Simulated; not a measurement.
## Single-point calculation of BrCl

System: BrCl (Cmc2₁, 4 atoms in the cell).
Method: DFT PBEsol, scalar-relativistic, plane waves, PAW, no spin polarisation.

The structure derives from a Materials Project entry. It belongs to a series of runs on one base structure; here: scf threshold: 1e-05 eV. Figures and captions count atoms from 1; the log counts them from 0 in places.

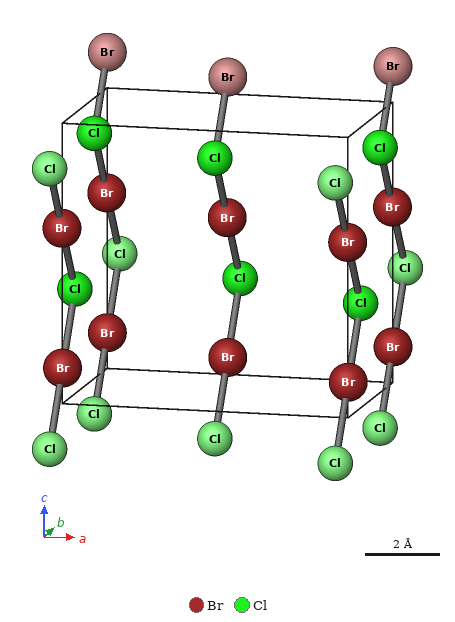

**Figure 1.** The input geometry (ball-and-stick view of the cell 2 times as large as that of the calculation, set on its symmetry axes, seen slightly off an axis; neighbours outside the cell are drawn fainter).

The input
```yaml
crystal:
  lattice:
    - [4.025536, -2.515069, 0.0]
    - [4.025536, 2.515069, 0.0]
    - [0.0, 0.0, 7.821123]
  atoms:
    - { symbol: Br, position: [0.993857, 0.006143, 0.373476] }
    - { symbol: Br, position: [0.006143, 0.993857, 0.873476] }
    - { symbol: Cl, position: [0.282506, 0.717494, 0.626524] }
    - { symbol: Cl, position: [0.717494, 0.282506, 0.126524] }
basis:
  ecutwfc: 420
kpoints:
  mp_grid: { grid: [6, 6, 4] }
hamiltonian:
  xc: pbesol
scf:
  occupations: { method: gaussian, width: 0.02 }
  convergence: { dr2_threshold: "1e-05 eV" }
output:
  forces: true
  stress: true
  eigenvalues: true
```

Log
```
Warning: scf.convergence.dr2_threshold = 1e-5 eV is looser than this run's default, which is 1e-7 eV or tighter. The error in the forces grows as the threshold's square root, so leave the key out unless less accurate forces are enough
Warning: output.stress: scf.convergence.dr2_threshold = 1e-5 eV is looser than the 4e-10 eV advised for a printed stress (1e-10 eV for each atom of the cell: 4). What an SCF threshold leaves in a stress goes as its square root, and in the free energy as the threshold itself, and one threshold admits the most on a small cell: of the crystals measured, under no hybrid functional and no lock of the moments, on runs that ended without the residual-converged pass, on stresses that held no estimate of that error, the worst erred by over 100 MPa in a component at 1e-7 eV an atom and by under 5 at 1e-10. Set scf.convergence.dr2_threshold to 4e-10 eV or tighter. The threshold is an SCF's pass mark: one that does not reach it within its budget of iterations ends unconverged, or closes short of it on a stop that the run arms, and scf.convergence.dr2_threshold's page says what that costs each kind of run
Engine: dft, aarch64-unknown-linux-gnu
Pseudopotentials: kind: paw
Pseudopotential: Br, paw, valence charge 7, recommended cutoff 420 eV (normal), Br.paw
Pseudopotential: Cl, paw, valence charge 7, recommended cutoff 420 eV (normal), Cl.paw
Functional definition: PBEsol
  exchange = pbesol_x
  correlation = pbesol_c
Crystal: 4 atoms, lattice volume = 158.370 Å³
Basis set: ecut = 420 eV, 3107 PW (Γ), exchange–correlation on 64×64×108 points (8 copies of the dense FFT grid, shifted against one another)
Bands: 18, of which v1, the nominal top of the filled ones, is band 14 counted from 1 (13 counted from 0)
Symmetry: 4 space group operations
Space group: Cmc21 (ITA 36), of the structure as read, at distance tolerance 5.4e-5 Å
k-points: 39 of 144 (time reversal used)
Non-local potential: Br, projectors of the file, l = 0: 2, l = 1: 2, l = 2: 2
Non-local potential: Cl, projectors of the file, l = 0: 2, l = 1: 2, l = 2: 2
PAW form: soft (Blöchl's): semilocal exchange-correlation on the pseudo side does not see the compensation charge
PAW frozen core: Br, regenerated for the run's functional, and the local potential with it (the file was generated under x = pbe(κ = 0.804, μ = 0.2195149727645171), c = pbe(β = 0.06672455060314922))
PAW frozen core: Cl, regenerated for the run's functional, and the local potential with it (the file was generated under x = pbe(κ = 0.804, μ = 0.2195149727645171), c = pbe(β = 0.06672455060314922))
PAW one-centre angular grid: Br, 110 points (default); XC on 64 Gauss nodes
PAW one-centre angular grid: Cl, 110 points (default); XC on 64 Gauss nodes
Initial density: superposition of atomic densities (neutral atoms: chi_scale 0, normalization atom), corrected by the library's trained network
Initial wavefunctions: pseudopotential atomic-orbital guess
Functional: x = pbesol(κ = 0.804, μ = 0.12345679012345678), c = pbesol(β = 0.046)
SCF iter   1: F=—  HF=-7594.753761 eV  |F-HF|=—  |Δ(HF+E_count)|=         —  Δρ=3.40e-3  dr2=2.67e-2  ethr=1.77e-3  ⟨swp⟩=6.8  Hψ=4131  notcnv=0
preconditioner: auto → Resta (q_TF=auto, 2.044 Å⁻¹)  ε∞=3.2  [insulator: Δε(μ)=1.763 eV  Ē_g=10.519 eV  σ=0.020 eV  W_gap=1.00  n_scr=22 (ndim 8)  ℏωp=15.6 eV  f_vac=0.199  D(μ)=0.00/eV (n_scr^D=0)  ε∞_Penn≈3.2]
SCF iter   2: F=—  HF=-7594.748393 eV  |F-HF|=—  |Δ(HF+E_count)|=   5.37e-3  Δρ=1.03e-3  dr2=1.31e-3  ethr=9.55e-5  ⟨swp⟩=2.2  Hψ=1600  notcnv=0
SCF iter   3: F=—  HF=-7594.748810 eV  |F-HF|=—  |Δ(HF+E_count)|=   4.17e-4  Δρ=4.61e-4  dr2=2.99e-4  ethr=4.67e-6  ⟨swp⟩=2.2  Hψ=1066  notcnv=0
SCF iter   4: F=—  HF=-7594.749039 eV  |F-HF|=—  |Δ(HF+E_count)|=   2.29e-4  Δρ=6.03e-5  dr2=9.07e-6  ethr=1.07e-6  ⟨swp⟩=2.3  Hψ=1228  notcnv=0
iter 5 did not close the SCF: its close was put off for the readings that it lacked (scf_convergence_deferred on its scf_iter line)
SCF iter   5: F=-7594.749054 eV  HF=-7594.749053 eV  |F-HF|=4.84e-7  |Δ(HF+E_count)|=   1.41e-5  Δρ=1.20e-5  dr2=3.30e-7  ethr=3.24e-8  ⟨swp⟩=2.1  Hψ=1100  notcnv=0
SCF iter   6: F=-7594.749054 eV  HF=-7594.749054 eV  |F-HF|=5.06e-8  |Δ(HF+E_count)|=   5.39e-7  Δρ=3.75e-6  dr2=3.10e-8  ethr=1.18e-9  ⟨swp⟩=2.7  Hψ=2546  notcnv=0
SCF 1 converged in 6 iterations: F = -7594.749054 eV  dr2 = 3.10e-8
  greatest PAW one-centre occupation: 0.932 electrons in one spin orbital (limit 2), on the Br atom at site 0 (counted from 0), in its partial waves of l = 0
SCF converged after 6 iterations
Free energy (F): -7594.749054 eV
Harris-Foulkes:  -7594.749054 eV  (|F-HF|=5.06e-8)
Internal energy: -7594.749054 eV  (E = F + TS)
E sigma→0 (E₀):  -7594.749054 eV
Fermi energy:    0.334888 eV
--- Per-component energies (eV) ---
  E_band       = -175.691957
  E_kinetic    = 579.520386
  E_local      = -1285.785021  (includes V_loc(G=0)·N_el)
  E_nonlocal   = 199.400757
  E_hartree    = 395.756409
  E_xc         = -728.375944
  E_vxc        = -441.954432  (∫ρ·V_xc dr)
  E_paw        = -5689.763358  (= ΣΔE_a)
  E_vpaw       = -18.386097  (= ΣTr[D̂ρ^β])
  E_aug_tail   = 0.000192  (compensation charges beyond the density's cutoff)
  E_ewald      = -1065.843879
  E_core_change = 0.341405  (= ΣΔE_core)
  E_smearing   = -0.000000  (= −TS)
  E_closure    = 0.000000  (closes the sum)
  Σ components = -7594.749054   (vs F -7594.749054, Δ=0.00e0)
--- Forces (eV/Å), atoms counted from 1 ---
  atom   1  Br     0.00000000    -0.02712445     0.01627438
  atom   2  Br     0.00000000     0.02712445     0.01627438
  atom   3  Cl     0.00000000     0.29701649    -0.01628851
  atom   4  Cl     0.00000000    -0.29701649    -0.01628851
  max |Σ_I F_I| component: 2.83e-5 eV/Å
--- Stress (GPa, compression-positive) ---
       -0.165383       0.000000       0.000000
        0.000000      -1.025799       0.000000
        0.000000       0.000000      -1.877309
  P = ⅓ Tr σ = -1.0228 GPa (-10.228 kbar)
--- Band table (eV; the first three rows and the last of 39) ---
  k-point 0: bands = ["-16.4716", "-15.3327", "-14.6746", "-12.8209", "-6.2009", "-4.7812", "-3.1824", "-2.7705", "-2.6723", "-2.4635", "-2.0988", "-1.5547", "-1.4761", "-0.6705", "1.2478", "2.2056", "4.8773", "6.3657"]
  k-point 1: bands = ["-16.3779", "-15.6825", "-14.2338", "-13.0360", "-5.9876", "-4.9809", "-3.1109", "-2.8681", "-2.8222", "-2.6333", "-1.7538", "-1.4530", "-1.3610", "-0.7665", "1.2146", "1.9125", "5.1305", "6.2422"]
  k-point 2: bands = ["-16.1041", "-16.1041", "-13.5758", "-13.5758", "-5.4811", "-5.4811", "-2.9159", "-2.9159", "-2.9097", "-2.9097", "-1.4663", "-1.4663", "-1.0265", "-1.0265", "1.4051", "1.4051", "5.7132", "5.7132"]
  k-point 38: bands = ["-16.0663", "-16.0663", "-13.5710", "-13.5710", "-5.5085", "-5.5085", "-3.4567", "-3.4567", "-2.9894", "-2.9894", "-1.4644", "-1.4644", "-1.1132", "-1.1132", "1.4110", "1.4110", "8.0149", "8.0149"]
```

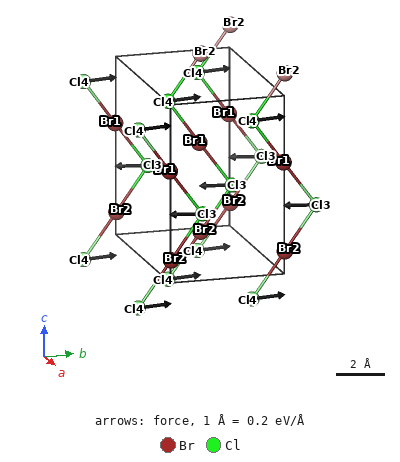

**Figure 2.** Forces on the atoms as black arrows (ball-and-stick view of the cell 2 times as large as that of the calculation, set on its symmetry axes, seen slightly off an axis; neighbours outside the cell are drawn fainter; atoms are numbered from 1 in the order of the input). The largest act on Cl3, Cl4 (0.30 eV/Å). The geometry is not a stationary point of this energy.

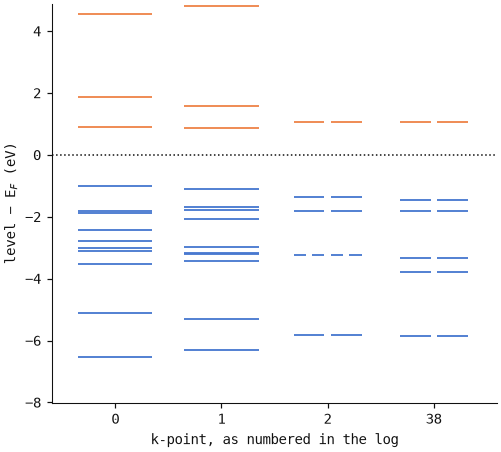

**Figure 3.** Kohn–Sham levels near the Fermi level (dotted) at the few k-points that the log prints; levels within 0.02 eV of each other stand side by side. Among these points the highest filled and lowest empty levels are 1.89 eV apart; the gap on the full mesh, 1.76 eV, has an edge at a point that isn't printed.

Summary

```csv
quantity,value
outcome,converged
space group (tolerance 0.01 Å),Cmc2₁ (36)
electrons treated,28
free energy,−7594.7491 eV
Fermi energy,0.335 eV
gap on the k-point mesh,1.76 eV
pressure,−1.02 GPa
largest force (length of the vector),0.297 eV/Å
hardware,"2 threads of an Arm (aarch64) CPU, shared host"
wall time,4.8 s (CPU time 9.4 s)
peak memory,0.38 GiB
```

Remarks

Warnings of the run: the SCF threshold is loose for the printed forces; the SCF threshold is looser than advised for the printed stress.
